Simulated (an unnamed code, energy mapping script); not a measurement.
# LuNiN2: J from the energies of magnetic orders

How strongly do the moments of LuNiN2 couple under PBE+U with a computed U? The plan is to run several orders and fit a Heisenberg model.

Calculated with the unnamed code; PBE with U on Ni d by linear response, ortho-atomic projectors; plane waves, U on orthogonalised atomic orbitals unless named otherwise, collinear spin, no spin–orbit coupling.

## Step 1: Set-up

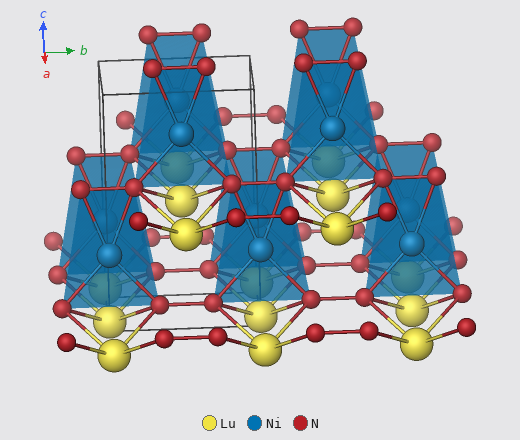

The starting structure, seen slightly off an axis (lutetium yellow, nickel blue, nitrogen red). 2×2×1 cells are drawn. This picture shows the conventional cell, with its axes. Some periodic images of atoms are drawn too.

As a file:

```cif
data_structure
_symmetry_space_group_name_H-M 'P 1'
_symmetry_Int_Tables_number 1
_cell_length_a 3.4933
_cell_length_b 3.9361
_cell_length_c 3.9361
_cell_angle_alpha 63.345
_cell_angle_beta 90.000
_cell_angle_gamma 90.000
_cell_volume 48.37
loop_
_atom_site_label
_atom_site_type_symbol
_atom_site_fract_x
_atom_site_fract_y
_atom_site_fract_z
_atom_site_occupancy
Lu1 Lu 0.00000 0.04058 0.04058 1
Ni2 Ni 0.50000 0.39398 0.39398 1
N3 N 0.50000 0.85237 0.49807 1
N4 N 0.50000 0.49807 0.85237 1
```

This cell was built for the study (invented: LuFeC2 (Amm2) with N for C, Ni for Fe), not taken from an experiment; the compound need not form in this structure.

The cell was relaxed beforehand in the unnamed code under PBE with U = 6 eV on Ni d, ortho-atomic projectors, from parallel moments.

With a computed U no number in the result is fitted to experiment, though U carries the errors of its own one-shot run.

## Step 2: The Hubbard U from the response of the shell

A small shift of the shell's potential moves charge, once with all else frozen (χ₀) and once with the crystal screening it (χ); U is the difference of their inverses, taken as matrices. The response is summed over a mesh of wavevectors, so that a shifted site feels less of its own images.

The input, input.yaml:

```yaml
crystal:
  lattice:
    - [0.0, -2.066690581, -3.349854372]
    - [-3.493255003, 2.066690581, -3.349854372]
    - [3.493255003, 2.066690581, -3.349854372]
  atoms:
    - { symbol: Lu, position: [0.959423524, 0.479711762, 0.479711762] }
    - { symbol: Lu, position: [0.959423524, 0.979711762, 0.979711762] }
    - { symbol: Ni, position: [0.606017819, 0.05300891, 0.55300891], spin: 2.0 }
    - { symbol: Ni, position: [0.606017819, 0.55300891, 0.05300891], spin: -2.0 }
    - { symbol: "N", position: [0.147633128, 0.00096285, 0.50096285] }
    - { symbol: "N", position: [0.147633128, 0.50096285, 0.00096285] }
    - { symbol: "N", position: [0.501925699, 0.823816564, 0.323816564] }
    - { symbol: "N", position: [0.501925699, 0.323816564, 0.823816564] }
magnetization:
  spin_polarized: true
kpoints:
  mp_grid: { grid: [8, 4, 4] }
hamiltonian:
  xc: pbe
  hubbard:
    sites: [{ species: Ni, l: d, u_eff: linear-response }]
    projectors: ortho-atomic
    lr: { qmesh: [2, 2, 2], qmesh_shift: [0.5, 0.5, 0.5] }
scf:
  occupations: { method: fermi_dirac, width: 0.05 }
output:
  eigenvalues: true
```

On the command line:

```bash
> dft run input.yaml --threads 4 --pin off --max-ram 8192MiB --backend cpu --events-out ev --progress --plain --runs-dir out
```

Numbers of over 12 decimals in the logs are rounded to 6 here.

Log:

```text
Engine: dft, aarch64-unknown-linux-gnu
Pseudopotentials: kind: paw
Pseudopotential: Lu, paw, valence charge 25, recommended cutoff 420 eV (normal), Lu.paw
Pseudopotential: Ni, paw, valence charge 18, recommended cutoff 420 eV (normal), Ni.paw
Pseudopotential: N, paw, valence charge 5, recommended cutoff 420 eV (normal), N.paw
Functional definition: PBE
  parameter kappa = 0.804
  parameter beta = 0.066725
  exchange = pbe_x(kappa = kappa, mu = beta*pi^2/3)
  correlation = pbe_c(beta = beta)
davidson cushion auto → off  (block headroom 13 ≥ Hubbard manifold empty extent 2; pin scf.eigensolver.cushion to override)
LR-U cycle 1: input U_eff = [0.000, 0.000] eV
Crystal: 8 atoms, lattice volume = 96.737 Å³
Basis set: ecut = 420 eV, 1899 PW (Γ)
Bands: 66, of which v1, the nominal top of the filled ones, is band 53 counted from 1 (52 counted from 0)
Symmetry: 2 space group operations
Space group: Cm (ITA 8), of the structure as read, at distance tolerance 4.6e-5 Å
Magnetic group: BNS 8.36 (UNI 43), of the structure as read, at distance tolerance 4.6e-5 Å
k-points: 44 of 128 (time reversal used)
Non-local potential: Lu, projectors of the file, l = 0: 3, l = 1: 2, l = 2: 2, l = 3: 3
Non-local potential: Ni, projectors of the file, l = 0: 3, l = 1: 2, l = 2: 3, l = 3: 1
Non-local potential: N, projectors of the file, l = 0: 2, l = 1: 2, l = 2: 1
PAW form: soft (Blöchl's): semilocal exchange-correlation on the pseudo side does not see the compensation charge
PAW one-centre angular grid: Lu, 590 points (default); XC on 64 Gauss nodes
PAW one-centre angular grid: Ni, 590 points (default); XC on 64 Gauss nodes
PAW one-centre angular grid: N, 110 points (default); XC on 64 Gauss nodes
Initial density: superposition of atomic densities (chi_scale 0.1, normalization cell, long waves kept (reshape's long-wave potential 0.00 eV rms))
Starting moments: Σ|m| = 4 μB on 2 of 8 sites
Starting magnetic order: antiferromagnet; a translation exchanges its spin sublattices: spin-degenerate at every k-point
Initial wavefunctions: pseudopotential atomic-orbital guess
Functional: x = pbe(κ = 0.804, μ = 0.219515), c = pbe(β = 0.066725)
iter 1 solved again at ethr=1.46e-2 eV; its pass at ethr=1.00e-1 eV (dr2=1.54e1 eV) is discarded
SCF iter   1: F=—  HF=-42684.557790 eV  |F-HF|=—  |Δ(HF+E_count)|=         —  Δρ=1.09e-1 (↑1.09e-1 ↓1.09e-1)  dr2=1.55e1  dr2_m=7.37e0  M=0.000 μB ∫|m|=1.267 μB  β_m=0.30  ethr=1.46e-2  ⟨swp⟩=2.3  Hψ=13415  notcnv=0
preconditioner: auto → Kerker (q_TF=auto, 2.770 Å⁻¹)  [metal: Δε(μ)=0.012 eV  Ē_g=13.067 eV  σ=0.050 eV  W_gap=0.06  n_scr=36 (ndim 8)  ℏωp=35.0 eV  f_vac=0.000  D(μ)=2.68/eV (n_scr^D=16)]
spin=Collinear: Kerker preconditioning applied to the charge; magnetization (m = ρ↑ − ρ↓) channel mixes plain (no charge-response kernel on spin).
SCF iter   2: F=—  HF=-42683.094577 eV  |F-HF|=—  |Δ(HF+E_count)|=    1.46e0  Δρ=6.77e-2 (↑6.77e-2 ↓6.77e-2)  dr2=5.04e0  dr2_m=2.92e0  M=0.000 μB ∫|m|=1.463 μB  β_m=0.30  ethr=1.46e-2  ⟨swp⟩=2.5  Hψ=5832  notcnv=0
SCF iter   3: F=—  HF=-42682.528367 eV  |F-HF|=—  |Δ(HF+E_count)|=   5.66e-1  Δρ=5.84e-2 (↑5.84e-2 ↓5.84e-2)  dr2=2.94e0  dr2_m=2.43e0  M=0.000 μB ∫|m|=1.130 μB  β_m=0.30  ethr=4.75e-3  ⟨swp⟩=4.4  Hψ=6404  notcnv=0  defer=7
SCF iter   4: F=—  HF=-42682.010894 eV  |F-HF|=—  |Δ(HF+E_count)|=   5.17e-1  Δρ=3.89e-2 (↑3.89e-2 ↓3.89e-2)  dr2=5.09e-1  dr2_m=1.23e0  M=0.000 μB ∫|m|=1.118 μB  β_m=0.30  ethr=2.77e-3  ⟨swp⟩=4.4  Hψ=6885  notcnv=0  defer=3
SCF iter   5: F=—  HF=-42682.010509 eV  |F-HF|=—  |Δ(HF+E_count)|=   3.85e-4  Δρ=3.17e-2 (↑3.17e-2 ↓3.17e-2)  dr2=1.04e-1  dr2_m=8.52e-1  M=0.000 μB ∫|m|=0.982 μB  β_m=0.30  ethr=4.80e-4  ⟨swp⟩=4.5  Hψ=8665  notcnv=0  defer=7
[...]
NSCF: frozen V_eff on 160 k-points
DFPT response loops at q = (0.25, 0.25, 0.25) (fractional): mixed as the last ones told, above
NSCF: frozen V_eff on 160 k-points
DFPT response loops at q = (0.25, -0.25, -0.25) (fractional): mixed as the last ones told, above
LR-U cycle 1: largest |computed − input| of the U and V asked for = 9.7753 eV
LR-U result after 1 cycle(s), on the 2×2×2 q mesh at shift [0.5, 0.5, 0.5]:
  orbit [2]: n₀ = 8.8169, χ₀ = -0.6689 eV⁻¹, χ = -0.0887 eV⁻¹, U = 9.775 eV, projected Ū = 9.775 eV over the magnetic orbit of site 2 (written back: yes)
  orbit [3]: n₀ = 8.8169, χ₀ = -0.6689 eV⁻¹, χ = -0.0887 eV⁻¹, U = 9.775 eV, projected Ū = 9.775 eV over the magnetic orbit of site 2 (written back: yes)
  q = [0.2500, 0.2500, 0.2500], weight 0.2500: sites [2] shifted on 80 pairs of k-points with 66 bands, 13 passes, the loops' stops and last bands leave some 2.3e-5 eV⁻¹ in χ
  q = [0.2500, 0.2500, -0.2500], weight 0.5000: sites [2] shifted on 128 pairs of k-points with 66 bands, 13 passes, the loops' stops and last bands leave some 2.0e-5 eV⁻¹ in χ
  q = [0.2500, -0.2500, -0.2500], weight 0.2500: sites [2] shifted on 80 pairs of k-points with 66 bands, 12 passes, the loops' stops and last bands leave some 2.6e-5 eV⁻¹ in χ
[...]
spin=Collinear: Kerker preconditioning applied to the charge; magnetization (m = ρ↑ − ρ↓) channel mixes plain (no charge-response kernel on spin).
[...]
spin-set hold released at iteration 13 (site moments contracting): the magnetisation degrees of freedom join the quasi-Newton model from the next iteration; the mixer history was flushed
[...]
SCF 2 converged in 26 iterations: F = -42675.203757 eV  dr2 = 2.20e-8
[...]
Symmetry: 1 space group operations
k-points: 68 of 128 (time reversal used)
[...]
Starting moments: Σ|m| = 4 μB on 2 of 8 sites; this step starts from the density that it was given
[...]
the translation (0, 0.5, 0.5) carries every atom to within crystal.symmetry.tolerance of an atom of its element with the starting moment reversed, but both spin channels are solved: the run starts from a saved state that isn't shown to keep it, or this solve from the single point that its walk made first
[...]
spin=Collinear: Kerker preconditioning applied to the charge; magnetization (m = ρ↑ − ρ↓) channel mixes plain (no charge-response kernel on spin).
[...]
SCF 3 converged in 4 iterations: F = -42675.203757 eV  dr2 = 2.67e-9
[...]
SCF converged after 26 iterations
Magnetization: 0.0000 μB (53.0000 up, 53.0000 down)
Absolute magnetization: 1.9980 μB (∫|ρ↑−ρ↓|, with the PAW one-centre terms)
Spin contamination: 0.9795 ħ² per cell (⟨S²⟩ above its minimum at these occupations)
Per-site moments (μB) at R_I (Å): [(-5.847253723353647e-16, 0.980092), (5.5238734847509e-16, 0.980092), (0.849483, 0.817638), (-0.849483, 0.817638), (-0.015187, 0.604076), (0.015187, 0.604076), (0.000609835, 0.604076), (-0.000609835, 0.604076)]
Free energy (F): -42675.203757 eV
Harris-Foulkes:  -42675.203757 eV  (|F-HF|=2.99e-9)
Internal energy: -42675.188517 eV  (E = F + TS)
E sigma→0 (E₀):  -42675.196137 eV
Entropy (-TS):   -0.015240 eV (-1.905 meV/atom)
Fermi energy:    15.780627 eV
--- Per-component energies (eV) ---
  E_band       = -501.122464
  E_kinetic    = 1928.795086
  E_local      = -21451.874340  (includes V_loc(G=0)·N_el)
  E_nonlocal   = 2632.766256
  E_hartree    = 8977.684441
  E_xc         = -845.359131
  E_vxc        = -1039.658216  (∫ρ·V_xc dr)
  E_hubbard    = 4.419196  (on-site DFT+U / exact-exchange correction)
  E_vhub       = -77.344465  (the Hubbard potential's part of the band-sum identity)
  E_paw        = -18532.837195  (= ΣΔE_a)
  E_vpaw       = -449.176003  (= ΣTr[D̂ρ^β])
  E_aug_tail   = 0.001490  (compensation charges beyond the density's cutoff)
  E_ewald      = -15388.784320
  E_smearing   = -0.015240  (= −TS)
  E_closure    = -0.000000  (closes the sum)
  Σ components = -42675.203757   (vs F -42675.203757, Δ=0.00e0)
--- Band table (eV; the first three rows and the last of 88) ---
  k-point 0 ↑: bands = [... 49 lower, 13.4539, 13.5797, 14.2059, 14.6972, 15.4639, 16.7503, 18.5447, 18.5706, ... 9 higher]
  k-point 1 ↑: bands = [... 49 lower, 13.1213, 13.5527, 14.1070, 14.9161, 16.0477, 17.2315, 18.2503, 18.5956, ... 9 higher]
  k-point 2 ↑: bands = [... 49 lower, 12.9588, 13.4430, 14.5378, 14.6384, 17.2444, 17.2889, 18.3237, 18.4104, ... 9 higher]
  k-point 43 ↓: bands = [... 49 lower, 13.4445, 13.5085, 15.0451, 16.1766, 16.7481, 17.1287, 18.6163, 19.1877, ... 9 higher]
Occupation matrices written to <dir>
```

Wall time 10 min (4 threads of Arm Neoverse V1, shared host); peak memory 2.9 GiB.

Bare and screened response, and U:

| site | electrons | χ₀ (1/eV) | χ (1/eV) | U (eV) |
| --- | --- | --- | --- | --- |
| Ni3 | 8.817 | -0.6689 | -0.08873 | 9.78 |
| Ni4 | 8.817 | -0.6689 | -0.08873 | 9.78 |

For Ni3 the on-site elements alone give 1/χ₀ − 1/χ = 9.78 eV, the inverses of the full matrices 9.78 eV, and the program reports 9.78 eV. The state, moments and gap printed next belong to the closing SCF at this U.

The mean over each element's sites is typed into the runs below, where the first set of runs used U = 6 eV on Ni d, ortho-atomic projectors.

## Step 3: Seed run in the crystal's own cell

A corrected shell can settle in several orbital fillings. One parallel run, with an occupation width a fifth wider than the orders use, therefore is to supply the occupation matrices. All orders start from them.

The input, input.yaml:

```yaml
crystal:
  lattice:
    - [3.493255003, 0.0, 0.0]
    - [0.0, 2.066690581, 3.349854372]
    - [0.0, -2.066690581, 3.349854372]
  atoms:
    - { symbol: Lu, position: [0.0, 0.040576476, 0.040576476] }
    - { symbol: Ni, position: [0.5, 0.393982181, 0.393982181], spin: 2.0 }
    - { symbol: "N", position: [0.5, 0.852366872, 0.498074301] }
    - { symbol: "N", position: [0.5, 0.498074301, 0.852366872] }
magnetization:
  spin_polarized: true
kpoints:
  mp_grid: { grid: [10, 10, 10] }
hamiltonian:
  xc: pbe
  hubbard:
    sites: [{ species: Ni, l: d, u_eff: 9.78 }]
    projectors: ortho-atomic
scf:
  occupations: { method: fermi_dirac, width: 0.06 }
output:
  eigenvalues: true
```

Log:

```text
[...]
Crystal: 4 atoms, lattice volume = 48.368 Å³
Basis set: ecut = 420 eV, 951 PW (Γ)
Bands: 33, of which v1, the nominal top of the filled ones, is band 27 counted from 1 (26 counted from 0)
Symmetry: 4 space group operations
[...]
k-points: 186 of 1000 (time reversal used)
[...]
Starting moments: Σ|m| = 2 μB on 1 of 4 sites
[...]
SCF iter   1: F=—  HF=-21337.132784 eV  |F-HF|=—  |Δ(HF+E_count)|=         —  Δρ=1.65e-1 (↑5.40e-2 ↓1.65e-1)  dr2=1.33e1  dr2_m=3.63e0  M=0.575 μB ∫|m|=0.778 μB  β_m=0.30  ethr=3.10e-3  ⟨swp⟩=5.1  Hψ=57413  notcnv=0
[...]
SCF iter  27: F=-21337.690355 eV  HF=-21337.690355 eV  |F-HF|=6.00e-9  |Δ(HF+E_count)|=   1.95e-9  Δρ=2.09e-6 (↑1.61e-6 ↓2.09e-6)  dr2=6.03e-9  dr2_m=1.70e-10  M=0.852 μB ∫|m|=1.056 μB  ethr=3.47e-11  ⟨swp⟩=2.5  Hψ=43736  notcnv=0
SCF 1 converged in 27 iterations: F = -21337.690355 eV  dr2 = 6.03e-9
[...]
Symmetry: 1 space group operations
k-points: 504 of 1000 (time reversal used)
[...]
SCF 2 converged in 17 iterations: F = -21337.690355 eV  dr2 = 2.80e-9
an SCF from ferromagnetic starting moments (0.00, 2.00, 0.00, 0.00 Bohr magnetons, atom by atom) closed no lower than the state that the run had reached (-0.00 meV in free energy), which stands; the SCF set out from the atoms and, under a Hubbard term, can stand on another filling of the shells than the run's state, so that by this SCF it is not known whether that order lies lower
Symmetry: 2 space group operations
k-points: 312 of 1000 (time reversal used)
[...]
SCF 3 converged in 4 iterations: F = -21337.690355 eV  dr2 = 1.03e-9
an SCF along what the orbitals of the run's state read of its open shells (or to have them read: on a GPU, or by another smearing), with 2 of the crystal's symmetry operations given up (312 k-points in place of 186), reached no lower state that the run goes on to. This is no proof of a minimum
SCF converged after 27 iterations
an eigenvalue changed by more than its tolerance at an iteration that met the thresholds in force, so the SCF went on 1 time: the last check found none over its tolerance
Magnetization: 0.8518 μB (26.9259 up, 26.0741 down)
Absolute magnetization: 1.0557 μB (∫|ρ↑−ρ↓|, with the PAW one-centre terms)
[...]
Per-site moments (μB) at R_I (Å): [(0.013216, 0.980092), (0.848595, 0.817638), (-0.023139, 0.604076), (-0.023139, 0.604076)]
Free energy (F): -21337.690355 eV
[...]
Internal energy: -21337.683541 eV  (E = F + TS)
E sigma→0 (E₀):  -21337.686948 eV
Entropy (-TS):   -0.006814 eV (-1.704 meV/atom)
Fermi energy:    15.947140 eV
[...]
--- Band table (eV; the first three rows and the last of 372) ---
  k-point 0 ↑: bands = [... 23 lower, 11.1651, 11.2421, 13.6465, 14.6884, 15.2911, 18.5043, 19.1207, 19.5217, ... 2 higher]
  k-point 1 ↑: bands = [... 23 lower, 11.2332, 11.2507, 13.5270, 14.7658, 15.5297, 18.3373, 19.1499, 19.6377, ... 2 higher]
  k-point 2 ↑: bands = [... 23 lower, 11.2973, 11.3058, 13.3281, 14.9284, 16.0938, 18.0529, 19.0751, 19.9882, ... 2 higher]
  k-point 185 ↓: bands = [... 23 lower, 12.3471, 13.5635, 14.9492, 15.2301, 19.9571, 20.2394, 20.9388, 21.0139, ... 2 higher]
Occupation matrices written to <dir>
```

It took 4.1 min on 4 threads; peak memory 3.2 GiB.

Read from the output:

```yaml
final_state: ferromagnetic
electrons_in_the_corrected_shells: 8.813 e
largest_moment: 0.849 μB
```

## Step 4: Parallel start in cell A (8 atoms)

The parallel order is the zero of energy for this cell and mesh.

The input, input.yaml:

```yaml
crystal:
  lattice:
    - [0.0, -2.066690581, -3.349854372]
    - [-3.493255003, 2.066690581, -3.349854372]
    - [3.493255003, 2.066690581, -3.349854372]
  atoms:
    - { symbol: Lu, position: [0.959423524, 0.479711762, 0.479711762] }
    - { symbol: Lu, position: [0.959423524, 0.979711762, 0.979711762] }
    - { symbol: Ni, position: [0.606017819, 0.05300891, 0.55300891], spin: 2.0 }
    - { symbol: Ni, position: [0.606017819, 0.55300891, 0.05300891], spin: 2.0 }
    - { symbol: "N", position: [0.147633128, 0.00096285, 0.50096285] }
    - { symbol: "N", position: [0.147633128, 0.50096285, 0.00096285] }
    - { symbol: "N", position: [0.501925699, 0.823816564, 0.323816564] }
    - { symbol: "N", position: [0.501925699, 0.323816564, 0.823816564] }
magnetization:
  spin_polarized: true
kpoints:
  mp_grid: { grid: [10, 7, 7] }
hamiltonian:
  xc: pbe
  hubbard:
    sites:
      - { species: Ni, l: d, u_eff: 9.78 }
      - { site: 2, l: d, u_eff: 9.78, starting_ns: [{ spin: up, occupation_matrix: ni2_major }, { spin: down, occupation_matrix: ni2_minor }] }
      - { site: 3, l: d, u_eff: 9.78, starting_ns: [{ spin: up, occupation_matrix: ni2_major }, { spin: down, occupation_matrix: ni2_minor }] }
    projectors: ortho-atomic
    occupation_matrices:
      ni2_major:
        matrix:
          - [0.954, 0.0, 0.0, 0.015, 0.0]
          - [0.0, 0.981, 0.0, 0.0, 0.0]
          - [0.0, 0.0, 0.964, 0.0, 0.0]
          - [0.015, 0.0, 0.0, 0.958, 0.0]
          - [0.0, 0.0, 0.0, 0.0, 0.978]
      ni2_minor:
        matrix:
          - [0.938, 0.0, 0.0, 0.027, 0.0]
          - [0.0, 0.976, 0.0, 0.0, 0.0]
          - [0.0, 0.0, 0.15, 0.0, 0.0]
          - [0.027, 0.0, 0.0, 0.941, 0.0]
          - [0.0, 0.0, 0.0, 0.0, 0.973]
scf:
  occupations: { method: fermi_dirac, width: 0.05 }
output:
  eigenvalues: true
```

Log:

```text
[...]
Crystal: 8 atoms, lattice volume = 96.737 Å³
Basis set: ecut = 420 eV, 1899 PW (Γ)
Bands: 66, of which v1, the nominal top of the filled ones, is band 53 counted from 1 (52 counted from 0)
Symmetry: 4 space group operations
[...]
k-points: 144 of 490 (time reversal used)
[...]
Starting moments: Σ|m| = 4 μB on 2 of 8 sites
[...]
SCF iter   1: F=—  HF=-42678.586444 eV  |F-HF|=—  |Δ(HF+E_count)|=         —  Δρ=1.34e-1 (↑5.11e-2 ↓1.34e-1)  dr2=1.69e1  dr2_m=4.67e0  M=1.671 μB ∫|m|=2.025 μB  β_m=0.30  ethr=3.10e-3  ⟨swp⟩=5.7  Hψ=82112  notcnv=0  defer=48
[...]
SCF iter  16: F=-42675.378727 eV  HF=-42675.378727 eV  |F-HF|=2.02e-8  |Δ(HF+E_count)|=   2.50e-9  Δρ=3.06e-6 (↑2.58e-6 ↓3.06e-6)  dr2=2.63e-8  dr2_m=4.22e-10  M=1.702 μB ∫|m|=2.111 μB  ethr=7.56e-11  ⟨swp⟩=2.1  Hψ=63715  notcnv=0
SCF 1 converged in 16 iterations: F = -42675.378727 eV  dr2 = 2.63e-8
[...]
SCF converged after 16 iterations
[...]
Magnetization: 1.7019 μB (53.8509 up, 52.1491 down)
Absolute magnetization: 2.1107 μB (∫|ρ↑−ρ↓|, with the PAW one-centre terms)
[...]
Per-site moments (μB) at R_I (Å): [(0.013047, 0.980092), (0.013047, 0.980092), (0.848058, 0.817638), (0.848058, 0.817638), (-0.023084, 0.604076), (-0.023084, 0.604076), (-0.023106, 0.604076), (-0.023106, 0.604076)]
Free energy (F): -42675.378727 eV
[...]
Internal energy: -42675.369445 eV  (E = F + TS)
E sigma→0 (E₀):  -42675.374086 eV
Entropy (-TS):   -0.009282 eV (-1.160 meV/atom)
Fermi energy:    15.941106 eV
[...]
--- Specified on-site occupations, and those of the state reported ---
  electrons in the specified blocks: 17.6260 specified, 17.6264 found
  site 2 (l=d) ↓: largest change of an orbital's occupation 0.0004; electrons 3.9780 specified, 3.9777 found; spectral distance 0.0007
[...]
site 2 (l=d) ↑: largest change of an orbital's occupation 0.0003; electrons 4.8350 specified, 4.8355 found; spectral distance 0.0004
[...]
--- Band table (eV; the first three rows and the last of 288) ---
  k-point 0 ↑: bands = [... 49 lower, 11.7428, 13.3725, 13.6462, 14.6876, 14.8240, 15.2919, 16.7415, 18.5042, ... 9 higher]
  k-point 1 ↑: bands = [... 49 lower, 11.7263, 13.4436, 13.4667, 14.6525, 14.8198, 15.5168, 16.9778, 18.3269, ... 9 higher]
  k-point 2 ↑: bands = [... 49 lower, 11.6714, 13.2809, 13.5892, 14.4080, 14.8971, 16.1029, 17.3274, 18.2003, ... 9 higher]
  k-point 143 ↓: bands = [... 49 lower, 13.6549, 13.9056, 15.1000, 16.8890, 17.1147, 18.5613, 19.1204, 19.2945, ... 9 higher]
Occupation matrices written to <dir>
```

Wall time 2.2 min (4 threads); peak memory 1.7 GiB; 8.5 min of CPU time.

Spin moment in the sphere by atom:

| atom | spin moment in the sphere (μB) |
| --- | --- |
| Lu1 | 0.013 |
| Lu2 | 0.013 |
| Ni3 | 0.848 |
| Ni4 | 0.848 |
| N5 | -0.023 |
| N6 | -0.023 |
| N7 | -0.023 |
| N8 | -0.023 |

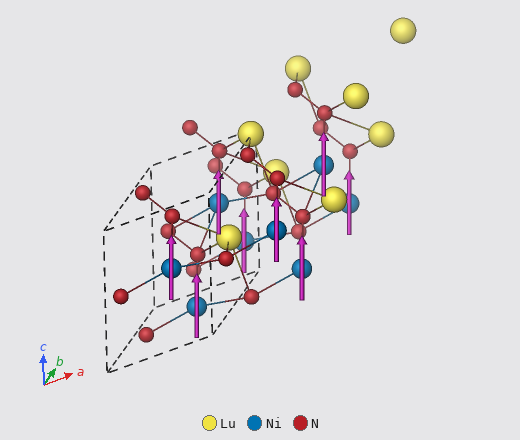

Spin moment in the sphere as arrows, the longest 0.848 μB. Up and down stand for the sign. Arrows give size and sign along the axis of quantisation, drawn up and down the page. Bonds to atoms that aren't drawn are left out. 2×2×1 cells are drawn. Some periodic images of atoms are drawn too.

The run ends ferromagnetic.

[end of part 1 of 3]

[Logs and program files are shortened in this print: banners, set-up blocks, solver, clock and traceback lines can be left out without a mark of their own.]

[Logs are printed without paths, hosts, clocks, repeated set-up lines and the standing remarks that a program may print on its own settings, such as how far it seeks lower states.]

[Hosts, paths, dates, database ids (printed as entryN), source tags and the programs' standing remarks are cut or masked in the printed files.]

[Where a cell is said to come from a database of computed structures, the database is the Materials Project.]
